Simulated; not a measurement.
# NdC2: one candidate of a structure search

The task: take a trial cell of NdC2 to zero force and stress.

Program: an electronic-structure code. Level of theory: DFT PBE, scalar-relativistic, plane waves, PAW; 4f electrons in the core of a trivalent norm-conserving potential. These are calculated values, not measurements.

2 further runs of the same task are left out: 2 that didn't finish. Runs told in other sessions of the task aren't counted.

## (1) Starting point

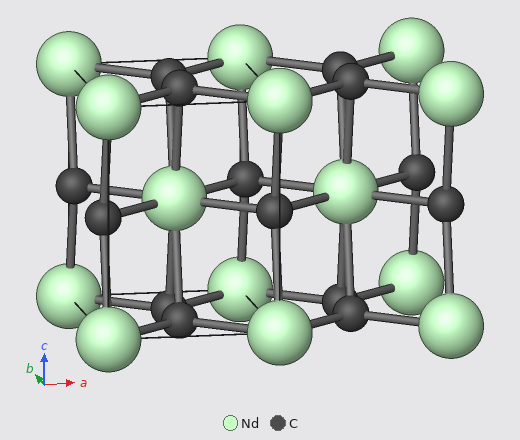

The starting structure, seen slightly off an axis (neodymium light green, carbon dark grey). 2×1×1 cells are drawn. Atoms on the faces are drawn again on the opposite ones. The cell drawn here is the conventional one.

Coordinates:

```xyz
3
Lattice="-1.9687 2.3980 2.6792 1.9687 -2.3980 2.6792 1.9687 2.3980 -2.6792" Properties=species:S:1:pos:R:3 pbc="T T T"
Nd    0.0000    0.0000    0.0000
C     0.0000    0.6389    2.6792
C     1.9687    1.7591    0.0000
```

Recipe of the guess: species swapped into a database cell of LaC2 (Immm, No. 71), with Nd on the La sites. Lengths come from tabulated atomic sizes and are only a guess.

## (2) Probe: one point on a coarse mesh

File input.yaml:

```yaml
crystal:
  lattice:
    - [-1.96871539, 2.39802825, 2.67921035]
    - [1.96871539, -2.39802825, 2.67921035]
    - [1.96871539, 2.39802825, -2.67921035]
  atoms:
    - { symbol: Nd, position: [0.0, 0.0, 0.0] }
    - { symbol: C, position: [0.63321601, 0.5, 0.13321601] }
    - { symbol: C, position: [0.36678399, 0.5, 0.86678399] }
basis:
  ecutwfc: 660
kpoints:
  mp_grid: { grid: [6, 6, 6] }
hamiltonian:
  xc: pbe
  pseudopotentials:
    kind: paw
    paw: { Nd: "pseudopotentials/pbe/nc/lanthanide_3plus/Nd.nc.paw" }
scf:
  occupations: { method: gaussian, width: 0.1 }
  lower_state_search: "off"
output:
  forces: true
  stress: true
  eigenvalues: true
```

On the command line:

```
dft run input.yaml --threads 1 --pin off --max-ram 2560MiB --backend cpu --events-out ev --progress --plain --runs-dir out
```

What it wrote:

```text
Warning: RAYON_NUM_THREADS=1 ignored (pool sized by the plan → 1); use --threads N
Nd: read from a norm-conserving record beside PAW files; such a site has no one-centre terms, and under a hybrid no exact exchange with its core (scaled_semilocal), whatever hamiltonian.pseudopotentials.frozen_core_exchange says
Engine: dft, aarch64-unknown-linux-gnu
Pseudopotentials: kind: paw
Pseudopotential: Nd, nc, valence charge 11, recommended cutoff 653.07327 eV (normal), <dir>
Pseudopotential: C, paw, valence charge 4, recommended cutoff 420 eV (normal), C.paw
Functional definition: PBE
  parameter kappa = 0.804
  parameter beta = 0.06672455060314922
  exchange = pbe_x(kappa = kappa, mu = beta*pi^2/3)
  correlation = pbe_c(beta = beta)
Crystal: 3 atoms, lattice volume = 50.595 Å³
Basis set: ecut = 660 eV, 1937 PW (Γ), exchange–correlation on 72×72×72 points (8 copies of the dense FFT grid, shifted against one another)
Bands: 14, of which v1, the nominal top of the filled ones, is band 10 counted from 1 (9 counted from 0)
Symmetry: 8 space group operations
Space group: Immm (ITA 71), of the structure as read, at distance tolerance 3.7e-5 Å
k-points: 46 of 216
Non-local potential: Nd, projectors of the file, l = 0: 2, l = 1: 2, l = 2: 2, l = 3: 1
Non-local potential: C, projectors of the file, l = 0: 2, l = 1: 2, l = 2: 1
PAW form: soft (Blöchl's): semilocal exchange-correlation on the pseudo side does not see the compensation charge
PAW one-centre angular grid: C, 110 points (default); XC on 64 Gauss nodes
Initial density: superposition of atomic densities (chi_scale 0.1, normalization cell, long waves kept (reshape's long-wave potential 0.00 eV rms))
Initial wavefunctions: pseudopotential atomic-orbital guess
Functional: x = pbe(κ = 0.804, μ = 0.2195149727645171), c = pbe(β = 0.06672455060314922)
SCF iter   1: F=—  HF=-1542.902167 eV  |F-HF|=—  |Δ(HF+E_count)|=         —  Δρ=7.60e-2  dr2=3.19e0  ethr=3.10e-3  ⟨swp⟩=5.0  Hψ=3234  notcnv=0
preconditioner: auto → Kerker (q_TF=auto, 2.317 Å⁻¹)  [metal: Δε(μ)=0.024 eV  Ē_g=14.104 eV  σ=0.100 eV  W_gap=0.13  n_scr=12 (ndim 8)  ℏωp=21.5 eV  f_vac=0.000  D(μ)=1.04/eV (n_scr^D=4)]
SCF iter   2: F=—  HF=-1542.189319 eV  |F-HF|=—  |Δ(HF+E_count)|=   7.13e-1  Δρ=3.72e-2  dr2=7.04e-1  ethr=3.10e-3  ⟨swp⟩=2.0  Hψ=1460  notcnv=0  defer=10
SCF iter   3: F=—  HF=-1542.001415 eV  |F-HF|=—  |Δ(HF+E_count)|=   1.88e-1  Δρ=8.53e-3  dr2=5.25e-2  ethr=3.10e-3  ⟨swp⟩=2.0  Hψ=1080  notcnv=0  defer=10
SCF iter   4: F=—  HF=-1541.998301 eV  |F-HF|=—  |Δ(HF+E_count)|=   3.11e-3  Δρ=2.35e-3  dr2=5.09e-3  ethr=2.77e-4  ⟨swp⟩=2.4  Hψ=1230  notcnv=0  defer=10
SCF iter   5: F=—  HF=-1541.999671 eV  |F-HF|=—  |Δ(HF+E_count)|=   1.37e-3  Δρ=6.80e-4  dr2=2.45e-4  ethr=2.68e-5  ⟨swp⟩=2.3  Hψ=986  notcnv=0  defer=10
SCF iter   6: F=—  HF=-1541.999776 eV  |F-HF|=—  |Δ(HF+E_count)|=   1.05e-4  Δρ=1.44e-4  dr2=1.10e-5  ethr=1.29e-6  ⟨swp⟩=2.0  Hψ=1042  notcnv=0  defer=9
SCF iter   7: F=—  HF=-1541.999788 eV  |F-HF|=—  |Δ(HF+E_count)|=   1.23e-5  Δρ=3.03e-5  dr2=6.22e-7  ethr=5.80e-8  ⟨swp⟩=2.2  Hψ=991  notcnv=0  defer=9
SCF iter   8: F=-1541.999789 eV  HF=-1541.999789 eV  |F-HF|=2.94e-8  |Δ(HF+E_count)|=   5.23e-7  Δρ=7.57e-6  dr2=3.60e-8  ethr=5.26e-10  ⟨swp⟩=7.6  Hψ=3564  notcnv=0
SCF 1 converged in 8 iterations: F = -1541.999789 eV  dr2 = 3.60e-8
SCF converged after 8 iterations
Free energy (F): -1541.999789 eV
Harris-Foulkes:  -1541.999789 eV  (|F-HF|=2.94e-8)
Internal energy: -1541.994645 eV  (E = F + TS)
E sigma→0 (E₀):  -1541.997217 eV
Entropy (-TS):   -0.005144 eV (-1.715 meV/atom)
Fermi energy:    10.491332 eV
--- Per-component energies (eV) ---
  E_band       = -68.112046
  E_kinetic    = 413.592439
  E_local      = -635.707969  (includes V_loc(G=0)·N_el)
  E_nonlocal   = 108.410469
  E_hartree    = 177.657102
  E_xc         = -349.526178
  E_vxc        = -297.270443  (∫ρ·V_xc dr)
  E_paw        = -197.813532  (= ΣΔE_a)
  E_vpaw       = -12.451204  (= ΣTr[D̂ρ^β])
  E_aug_tail   = 0.000002  (compensation charges beyond the density's cutoff)
  E_ewald      = -1058.606978
  E_smearing   = -0.005144  (= −TS)
  E_closure    = -0.000000  (closes the sum)
  Σ components = -1541.999789   (vs F -1541.999789, Δ=0.00e0)
--- Forces (eV/Å), atoms counted from 1 ---
  atom   1  Nd     0.00000000     0.00000000     0.00000000
  atom   2  C      0.00000000     1.13028006     0.00000000
  atom   3  C      0.00000000    -1.13028006    -0.00000000
  max |Σ_I F_I| component: 0.00e0 eV/Å
--- Stress (GPa, compression-positive) ---
       -1.818550       0.000000       0.000000
        0.000000       3.556286      -0.000000
        0.000000      -0.000000      -2.434951
  P = ⅓ Tr σ = -0.2324 GPa (-2.324 kbar)
--- Band table (eV; the first three rows and the last of 46) ---
  k-point 0: bands = ["-28.0877", "-9.1419", "-9.0581", "-8.9829", "-4.9592", "4.8665", "4.9325", "6.8228", "7.0020", "8.3762", "9.3723", "11.7231", "11.7598", "13.3211"]
  k-point 1: bands = ["-28.0769", "-9.2164", "-9.0945", "-9.0849", "-4.8111", "3.8618", "5.7494", "6.4418", "6.7756", "8.7074", "10.6722", "11.7771", "12.4511", "13.6738"]
  k-point 2: bands = ["-28.0550", "-9.4298", "-9.1662", "-9.1570", "-4.7311", "3.8287", "6.0287", "6.1919", "6.6447", "8.5653", "11.4539", "13.0736", "13.6295", "14.5792"]
  k-point 45: bands = ["-28.0408", "-9.4405", "-9.4165", "-9.1380", "-4.7872", "4.3802", "5.5873", "6.0068", "6.4843", "10.4029", "10.9465", "13.3043", "14.3570", "15.8574"]
```

Run time: 3.8 s. Hardware: 1 thread of Arm Neoverse V2, shared host; peak memory 0.32 GiB.

Read-out: pressure -0.2 GPa, largest force 1.13 eV/Å, gap on this mesh none (metal). A cheap, loose relaxation comes first.

## (3) A loose first relaxation

input.yaml, as its differences from that of step 2:

```diff
@@ -25 +25,6 @@
   eigenvalues: true
+relax:
+  adjacent_minimum: "off"
+  f_tol: 0.04
+  max_steps: 70
+  cell: { stress_tol: 0.4 }
```

On the command line:

```
dft run input.yaml --threads 1 --pin off --max-ram 2560MiB --backend cpu --events-out ev --progress --plain --runs-dir out
```

What it wrote:

```text
Warning: RAYON_NUM_THREADS=1 ignored (pool sized by the plan → 1); use --threads N
Nd: read from a norm-conserving record beside PAW files; such a site has no one-centre terms, and under a hybrid no exact exchange with its core (scaled_semilocal), whatever hamiltonian.pseudopotentials.frozen_core_exchange says
Engine: dft, aarch64-unknown-linux-gnu
Pseudopotentials: kind: paw
Pseudopotential: Nd, nc, valence charge 11, recommended cutoff 653.07327 eV (normal), <dir>
Pseudopotential: C, paw, valence charge 4, recommended cutoff 420 eV (normal), C.paw
Functional definition: PBE
  parameter kappa = 0.804
  parameter beta = 0.06672455060314922
  exchange = pbe_x(kappa = kappa, mu = beta*pi^2/3)
  correlation = pbe_c(beta = beta)
Crystal: 3 atoms, lattice volume = 50.595 Å³
Basis set: ecut = 660 eV, 1937 PW (Γ), exchange–correlation on 72×72×72 points (8 copies of the dense FFT grid, shifted against one another)
Bands: 14, of which v1, the nominal top of the filled ones, is band 10 counted from 1 (9 counted from 0)
Symmetry: 8 space group operations
Space group: Immm (ITA 71), of the structure as read, at distance tolerance 3.7e-5 Å
k-points: 46 of 216
Non-local potential: Nd, projectors of the file, l = 0: 2, l = 1: 2, l = 2: 2, l = 3: 1
Non-local potential: C, projectors of the file, l = 0: 2, l = 1: 2, l = 2: 1
PAW form: soft (Blöchl's): semilocal exchange-correlation on the pseudo side does not see the compensation charge
PAW one-centre angular grid: C, 110 points (default); XC on 64 Gauss nodes
Initial density: superposition of atomic densities (chi_scale 0.1, normalization cell, long waves kept (reshape's long-wave potential 0.00 eV rms))
Initial wavefunctions: pseudopotential atomic-orbital guess
Functional: x = pbe(κ = 0.804, μ = 0.2195149727645171), c = pbe(β = 0.06672455060314922)
SCF iter   1: F=—  HF=-1542.902179 eV  |F-HF|=—  |Δ(HF+E_count)|=         —  Δρ=7.60e-2  dr2=3.19e0  ethr=3.10e-3  ⟨swp⟩=5.0  Hψ=3234  notcnv=0
preconditioner: auto → Kerker (q_TF=auto, 2.317 Å⁻¹)  [metal: Δε(μ)=0.024 eV  Ē_g=14.104 eV  σ=0.100 eV  W_gap=0.13  n_scr=12 (ndim 8)  ℏωp=21.5 eV  f_vac=0.000  D(μ)=1.04/eV (n_scr^D=4)]
SCF iter   2: F=—  HF=-1542.189316 eV  |F-HF|=—  |Δ(HF+E_count)|=   7.13e-1  Δρ=3.72e-2  dr2=7.03e-1  ethr=3.10e-3  ⟨swp⟩=2.0  Hψ=1460  notcnv=0  defer=10
SCF iter   3: F=—  HF=-1542.001418 eV  |F-HF|=—  |Δ(HF+E_count)|=   1.88e-1  Δρ=8.53e-3  dr2=5.26e-2  ethr=3.10e-3  ⟨swp⟩=2.0  Hψ=1080  notcnv=0  defer=10
SCF iter   4: F=—  HF=-1541.998297 eV  |F-HF|=—  |Δ(HF+E_count)|=   3.12e-3  Δρ=2.35e-3  dr2=5.09e-3  ethr=2.77e-4  ⟨swp⟩=2.4  Hψ=1233  notcnv=0  defer=10
SCF iter   5: F=—  HF=-1541.999669 eV  |F-HF|=—  |Δ(HF+E_count)|=   1.37e-3  Δρ=6.80e-4  dr2=2.45e-4  ethr=2.68e-5  ⟨swp⟩=2.3  Hψ=986  notcnv=0  defer=10
SCF iter   6: F=—  HF=-1541.999776 eV  |F-HF|=—  |Δ(HF+E_count)|=   1.07e-4  Δρ=1.43e-4  dr2=1.10e-5  ethr=1.29e-6  ⟨swp⟩=2.1  Hψ=1042  notcnv=0  defer=9
SCF iter   7: F=—  HF=-1541.999788 eV  |F-HF|=—  |Δ(HF+E_count)|=   1.27e-5  Δρ=3.02e-5  dr2=6.18e-7  ethr=5.79e-8  ⟨swp⟩=2.2  Hψ=993  notcnv=0  defer=9
SCF iter   8: F=-1541.999789 eV  HF=-1541.999789 eV  |F-HF|=2.91e-8  |Δ(HF+E_count)|=   5.18e-7  Δρ=7.55e-6  dr2=3.58e-8  ethr=5.26e-10  ⟨swp⟩=7.6  Hψ=3563  notcnv=0
SCF 1 converged in 8 iterations: F = -1541.999789 eV  dr2 = 3.58e-8
relax step   1: F+E_penalty+E_count = -1541.99978892 eV  Δ(F+E_penalty+E_count) = +0.000e0 eV  max|allowed force component| = 1.130e0 eV/Å  Δτ_max = 0.0000 Å  P = -0.232 GPa  Ω = 50.595 Å³  (8 SCF iters, dr2 threshold 1.00e-7 eV, accepted)
Crystal: 3 atoms, lattice volume = 47.964 Å³
Basis set: ecut = 660 eV, 1837 PW (Γ), exchange–correlation on 72×72×72 points (8 copies of the dense FFT grid, shifted against one another)
Initial density: handed on by an earlier stage of this run
Initial wavefunctions: those handed on with the density
iter 1 solved again at ethr=6.60e-5 eV; its pass at ethr=3.10e-3 eV (dr2=1.25e-2 eV) is discarded
SCF iter   1: F=—  HF=-1542.000222 eV  |F-HF|=—  |Δ(HF+E_count)|=         —  Δρ=4.92e-3  dr2=1.26e-2  ethr=6.60e-5  ⟨swp⟩=1.8  Hψ=5063  notcnv=0
preconditioner: auto → Kerker (q_TF=auto, 2.338 Å⁻¹)  [metal: Δε(μ)=0.079 eV  Ē_g=13.820 eV  σ=0.100 eV  W_gap=0.38  n_scr=12 (ndim 8)  ℏωp=22.1 eV  f_vac=0.000  D(μ)=0.83/eV (n_scr^D=0)]
SCF iter   2: F=—  HF=-1541.997853 eV  |F-HF|=—  |Δ(HF+E_count)|=   2.37e-3  Δρ=2.70e-3  dr2=4.28e-3  ethr=6.60e-5  ⟨swp⟩=1.3  Hψ=710  notcnv=0
SCF iter   3: F=—  HF=-1541.997245 eV  |F-HF|=—  |Δ(HF+E_count)|=   6.08e-4  Δρ=7.50e-4  dr2=3.97e-4  ethr=2.25e-5  ⟨swp⟩=2.0  Hψ=870  notcnv=0
SCF iter   4: F=—  HF=-1541.997355 eV  |F-HF|=—  |Δ(HF+E_count)|=   1.10e-4  Δρ=4.86e-4  dr2=1.42e-4  ethr=2.09e-6  ⟨swp⟩=2.1  Hψ=931  notcnv=0
SCF iter   5: F=—  HF=-1541.997330 eV  |F-HF|=—  |Δ(HF+E_count)|=   2.52e-5  Δρ=1.73e-4  dr2=1.65e-5  ethr=7.50e-7  ⟨swp⟩=2.0  Hψ=903  notcnv=0
SCF iter   6: F=—  HF=-1541.997329 eV  |F-HF|=—  |Δ(HF+E_count)|=   4.60e-7  Δρ=5.60e-5  dr2=1.74e-6  ethr=8.69e-8  ⟨swp⟩=2.2  Hψ=888  notcnv=0
SCF iter   7: F=-1541.997329 eV  HF=-1541.997329 eV  |F-HF|=1.42e-8  |Δ(HF+E_count)|=   3.32e-8  Δρ=9.05e-6  dr2=4.18e-8  ethr=1.58e-9  ⟨swp⟩=6.1  Hψ=3265  notcnv=0
SCF 2 converged in 7 iterations: F = -1541.997329 eV  dr2 = 4.18e-8
relax step   2: F+E_penalty+E_count = -1541.99732925 eV  Δ(F+E_penalty+E_count) = +2.460e-3 eV  max|allowed force component| = 2.913e-1 eV/Å  Δτ_max = 0.0088 Å  P = +3.964 GPa  Ω = 47.964 Å³  energy of the carried Pulay correction = +1.737e-4 eV  (7 SCF iters, dr2 threshold 3.00e-7 eV, rejected (line search))
Crystal: 3 atoms, lattice volume = 49.721 Å³
Basis set: ecut = 660 eV, 1921 PW (Γ), exchange–correlation on 72×72×72 points (8 copies of the dense FFT grid, shifted against one another)
iter 1 solved again at ethr=6.39e-5 eV; its pass at ethr=3.10e-3 eV (dr2=1.21e-2 eV) is discarded
SCF iter   1: F=—  HF=-1542.020420 eV  |F-HF|=—  |Δ(HF+E_count)|=         —  Δρ=4.11e-3  dr2=1.22e-2  ethr=6.39e-5  ⟨swp⟩=1.4  Hψ=4549  notcnv=0
preconditioner: auto → Kerker (q_TF=auto, 2.324 Å⁻¹)  [metal: Δε(μ)=0.017 eV  Ē_g=13.668 eV  σ=0.100 eV  W_gap=0.09  n_scr=12 (ndim 8)  ℏωp=21.7 eV  f_vac=0.000  D(μ)=0.94/eV (n_scr^D=4)]
SCF iter   2: F=—  HF=-1542.017581 eV  |F-HF|=—  |Δ(HF+E_count)|=   2.84e-3  Δρ=1.75e-3  dr2=2.40e-3  ethr=6.39e-5  ⟨swp⟩=2.3  Hψ=887  notcnv=0
SCF iter   3: F=—  HF=-1542.017068 eV  |F-HF|=—  |Δ(HF+E_count)|=   5.13e-4  Δρ=5.41e-4  dr2=2.61e-4  ethr=1.26e-5  ⟨swp⟩=2.0  Hψ=861  notcnv=0
SCF iter   4: F=—  HF=-1542.017100 eV  |F-HF|=—  |Δ(HF+E_count)|=   3.19e-5  Δρ=1.55e-4  dr2=1.37e-5  ethr=1.37e-6  ⟨swp⟩=2.7  Hψ=1090  notcnv=0
SCF iter   5: F=—  HF=-1542.017109 eV  |F-HF|=—  |Δ(HF+E_count)|=   8.63e-6  Δρ=4.22e-5  dr2=9.82e-7  ethr=7.22e-8  ⟨swp⟩=2.2  Hψ=934  notcnv=0
SCF iter   6: F=—  HF=-1542.017111 eV  |F-HF|=—  |Δ(HF+E_count)|=   1.94e-6  Δρ=1.00e-5  dr2=4.70e-8  ethr=5.17e-9  ⟨swp⟩=2.4  Hψ=985  notcnv=0
SCF iter   7: F=—  HF=-1542.017111 eV  |F-HF|=—  |Δ(HF+E_count)|=   8.17e-8  Δρ=1.81e-6  dr2=2.23e-9  ethr=2.48e-10  ⟨swp⟩=2.4  Hψ=1058  notcnv=0
SCF iter   8: F=-1542.017111 eV  HF=-1542.017111 eV  |F-HF|=8.53e-11  |Δ(HF+E_count)|=   1.77e-9  Δρ=4.67e-7  dr2=1.12e-10  ethr=1.01e-11  ⟨swp⟩=5.0  Hψ=2326  notcnv=0
SCF 3 converged in 8 iterations: F = -1542.017111 eV  dr2 = 1.12e-10
relax step   3: F+E_penalty+E_count = -1542.01711094 eV  Δ(F+E_penalty+E_count) = -1.732e-2 eV  max|allowed force component| = 6.398e-2 eV/Å  Δτ_max = 0.0073 Å  P = -0.010 GPa  Ω = 49.721 Å³  energy of the carried Pulay correction = +5.668e-5 eV  (8 SCF iters, accepted)
Crystal: 3 atoms, lattice volume = 49.662 Å³
iter 1 solved again at ethr=1.10e-7 eV; its pass at ethr=3.10e-3 eV (dr2=2.09e-5 eV) is discarded
SCF iter   1: F=—  HF=-1542.017197 eV  |F-HF|=—  |Δ(HF+E_count)|=         —  Δρ=2.62e-4  dr2=2.30e-5  ethr=1.10e-7  ⟨swp⟩=3.0  Hψ=4807  notcnv=0
preconditioner: auto → Kerker (q_TF=auto, 2.325 Å⁻¹)  [metal: Δε(μ)=0.036 eV  Ē_g=13.689 eV  σ=0.100 eV  W_gap=0.20  n_scr=12 (ndim 8)  ℏωp=21.7 eV  f_vac=0.000  D(μ)=0.95/eV (n_scr^D=4)]
SCF iter   2: F=—  HF=-1542.017192 eV  |F-HF|=—  |Δ(HF+E_count)|=   5.80e-6  Δρ=1.36e-4  dr2=6.31e-6  ethr=1.10e-7  ⟨swp⟩=1.8  Hψ=857  notcnv=0
SCF iter   3: F=—  HF=-1542.017191 eV  |F-HF|=—  |Δ(HF+E_count)|=   7.52e-7  Δρ=2.55e-5  dr2=5.88e-7  ethr=3.32e-8  ⟨swp⟩=2.3  Hψ=865  notcnv=0
SCF iter   4: F=-1542.017191 eV  HF=-1542.017191 eV  |F-HF|=2.53e-8  |Δ(HF+E_count)|=   1.11e-7  Δρ=8.86e-6  dr2=6.93e-8  ethr=1.35e-9  ⟨swp⟩=5.7  Hψ=2859  notcnv=0
SCF 4 converged in 4 iterations: F = -1542.017191 eV  dr2 = 6.93e-8
relax step   4: F+E_penalty+E_count = -1542.01719094 eV  Δ(F+E_penalty+E_count) = -8.000e-5 eV  max|allowed force component| = 2.247e-3 eV/Å  Δτ_max = 0.0011 Å  P = +0.020 GPa  Ω = 49.662 Å³  energy of the carried Pulay correction = +6.055e-5 eV  (4 SCF iters, dr2 threshold 2.56e-7 eV, accepted)
Initial wavefunctions: pseudopotential atomic-orbital guess (no wavefunctions were taken with the density)
iter 1 solved again at ethr=4.11e-8 eV; its pass at ethr=3.10e-3 eV (dr2=7.82e-6 eV) is discarded
SCF iter   1: F=—  HF=-1542.017143 eV  |F-HF|=—  |Δ(HF+E_count)|=         —  Δρ=1.47e-5  dr2=7.42e-8  ethr=4.11e-8  ⟨swp⟩=4.5  Hψ=5578  notcnv=0
preconditioner: auto → Kerker (q_TF=auto, 2.325 Å⁻¹)  [metal: Δε(μ)=0.036 eV  Ē_g=13.690 eV  σ=0.100 eV  W_gap=0.20  n_scr=12 (ndim 8)  ℏωp=21.7 eV  f_vac=0.000  D(μ)=0.95/eV (n_scr^D=4)]
SCF iter   2: F=—  HF=-1542.017140 eV  |F-HF|=—  |Δ(HF+E_count)|=   2.76e-6  Δρ=9.06e-6  dr2=4.32e-8  ethr=3.90e-10  ⟨swp⟩=2.5  Hψ=1050  notcnv=0
SCF iter   3: F=-1542.017140 eV  HF=-1542.017140 eV  |F-HF|=3.59e-9  |Δ(HF+E_count)|=   3.74e-8  Δρ=3.03e-6  dr2=1.57e-9  ethr=1.01e-11  ⟨swp⟩=5.1  Hψ=3625  notcnv=0
SCF 5 converged in 3 iterations: F = -1542.017140 eV  dr2 = 1.57e-9
relax step   5: F+E_penalty+E_count = -1542.01714046 eV  Δ(F+E_penalty+E_count) = +5.048e-5 eV  max|allowed force component| = 2.127e-3 eV/Å  Δτ_max = 0.0000 Å  P = +0.020 GPa  Ω = 49.662 Å³  stress off target by 6.17e-2 GPa  SCF on the basis re-selected at this cell (its energy is not comparable with the rows above)  (3 SCF iters)
basis re-selected at this cell: Δ(F+E_penalty+E_count) = +5.048e-5 eV, ΔP = +0.000 GPa vs the last step (what re-selecting the basis moved, of the pressure what is left beyond the Pulay correction that the steps carried, after the strain that the cell walked since its last selection, with what the two solves' SCF thresholds leave and, on support functions, any second-order correction that the steps lacked; it is no measure of the basis error at this ecutwfc). This SCF's stress stands 6.17e-2 GPa from its target on what of the cell is left free (relax.cell.stress_tol is 4.00e-1 GPa) and its largest allowed force component is 2.13e-3 eV/Å (relax.f_tol is 4.00e-2 eV/Å): within both
SCF converged after 3 iterations
Free energy (F): -1542.017140 eV
Harris-Foulkes:  -1542.017140 eV  (|F-HF|=3.59e-9)
Internal energy: -1542.012404 eV  (E = F + TS)
E sigma→0 (E₀):  -1542.014772 eV
Entropy (-TS):   -0.004736 eV (-1.579 meV/atom)
Fermi energy:    10.656167 eV
--- Per-component energies (eV) ---
  E_band       = -63.187263
  E_kinetic    = 413.709636
  E_local      = -623.118841  (includes V_loc(G=0)·N_el)
  E_nonlocal   = 108.259429
  E_hartree    = 173.913057
  E_xc         = -349.716897
  E_vxc        = -297.535719  (∫ρ·V_xc dr)
  E_paw        = -197.712646  (= ΣΔE_a)
  E_vpaw       = -12.327473  (= ΣTr[D̂ρ^β])
  E_aug_tail   = 0.000002  (compensation charges beyond the density's cutoff)
  E_ewald      = -1067.346144
  E_smearing   = -0.004736  (= −TS)
  E_closure    = 0.000000  (closes the sum)
  Σ components = -1542.017140   (vs F -1542.017140, Δ=0.00e0)
--- Forces (eV/Å), atoms counted from 1 ---
  atom   1  Nd     0.00000000     0.00000000     0.00000000
  atom   2  C      0.00000000    -0.00212742     0.00000000
  atom   3  C      0.00000000     0.00212742     0.00000000
  max |Σ_I F_I| component: 0.00e0 eV/Å
--- Stress (GPa, compression-positive) ---
       -0.020004       0.000000       0.000000
        0.000000       0.061710       0.000000
        0.000000       0.000000       0.018506
  P = ⅓ Tr σ = 0.0201 GPa (0.201 kbar)
--- Band table (eV; the first three rows and the last of 46) ---
  k-point 0: bands = ["-27.7824", "-8.8437", "-8.7591", "-8.6785", "-4.6717", "5.0257", "5.1407", "7.1304", "7.3645", "8.4482", "9.4930", "12.0028", "12.0759", "13.7346"]
  k-point 1: bands = ["-27.7703", "-8.9264", "-8.7979", "-8.7875", "-4.5127", "4.0167", "5.9590", "6.7189", "7.1143", "8.8148", "10.8231", "12.0377", "12.7729", "14.0762"]
  k-point 2: bands = ["-27.7461", "-9.1621", "-8.8744", "-8.8610", "-4.4287", "3.9924", "6.2688", "6.4203", "6.9905", "8.7016", "11.6161", "13.3035", "13.9521", "14.9715"]
  k-point 45: bands = ["-27.7302", "-9.1762", "-9.1423", "-8.8461", "-4.4912", "4.5404", "5.7842", "6.3490", "6.7827", "10.6853", "11.1406", "13.4219", "14.6724", "16.2345"]
--- Relaxed structure (4 steps of the walk, 3 accepted, 1 SCFs on fresh bases) ---
  F+E_penalty+E_count = -1542.01714046 eV   max|allowed force component| = 2.127e-3 eV/Å   (the final SCF, on the basis selected at the relaxed cell)
  cell:  # Å, volume = 49.6616 Å³
    - [-1.9536056985106953, 2.4017135860525847, 2.6460751707449206]
    - [1.9536056985106953, -2.4017135860525847, 2.6460751707449206]
    - [1.9536056985106953, 2.4017135860525847, -2.6460751707449206]
  atoms:
    - { symbol: Nd, position: [-2.09458931910291e-36, 2.9249771319679757e-36, -5.019566451070886e-36] }
    - { symbol: C, position: [0.6349768028942834, 0.49999999999999994, 0.13497680289428338] }
    - { symbol: C, position: [0.3650231971057167, 0.5000000000000001, 0.8650231971057167] }
```

It took 19 s on 1 thread of Arm Neoverse V2, shared host; peak memory 0.34 GiB.

Relaxation path:

```csv
step,energy from step 1 (eV/cell),largest force component (eV/Å),pressure (GPa),volume (Å³)
1,0.0000,1.1303,-0.23,50.59
2,0.0025,0.2913,3.96,47.96
3,-0.0173,0.0640,-0.01,49.72
4,-0.0174,0.0022,0.02,49.66
5,-0.0174,0.0021,0.02,49.66
```

Step 1 is the start. Step 5 repeats the geometry before it on a plane-wave basis chosen anew for that cell, so its energy need not be comparable with the rows above. Step 2 was tried and not accepted.

Lengths and angles in the start's conventional setting:

|  | before | after | change |
| --- | --- | --- | --- |
| a (Å) | 3.937 | 3.907 | -0.8 % |
| b (Å) | 4.796 | 4.803 | +0.2 % |
| c (Å) | 5.358 | 5.292 | -1.2 % |
| volume (Å³/atom) | 16.86 | 16.55 | -1.8 % |
| shortest distance (Å) | 1.278 | 1.297 | +1.5 % |
| space group (0.01 Å) | Immm | Immm | same |

Forces and stress were held to the start's 8 operations: a distortion of lower symmetry was not tested.

[end of part 1 of 2]
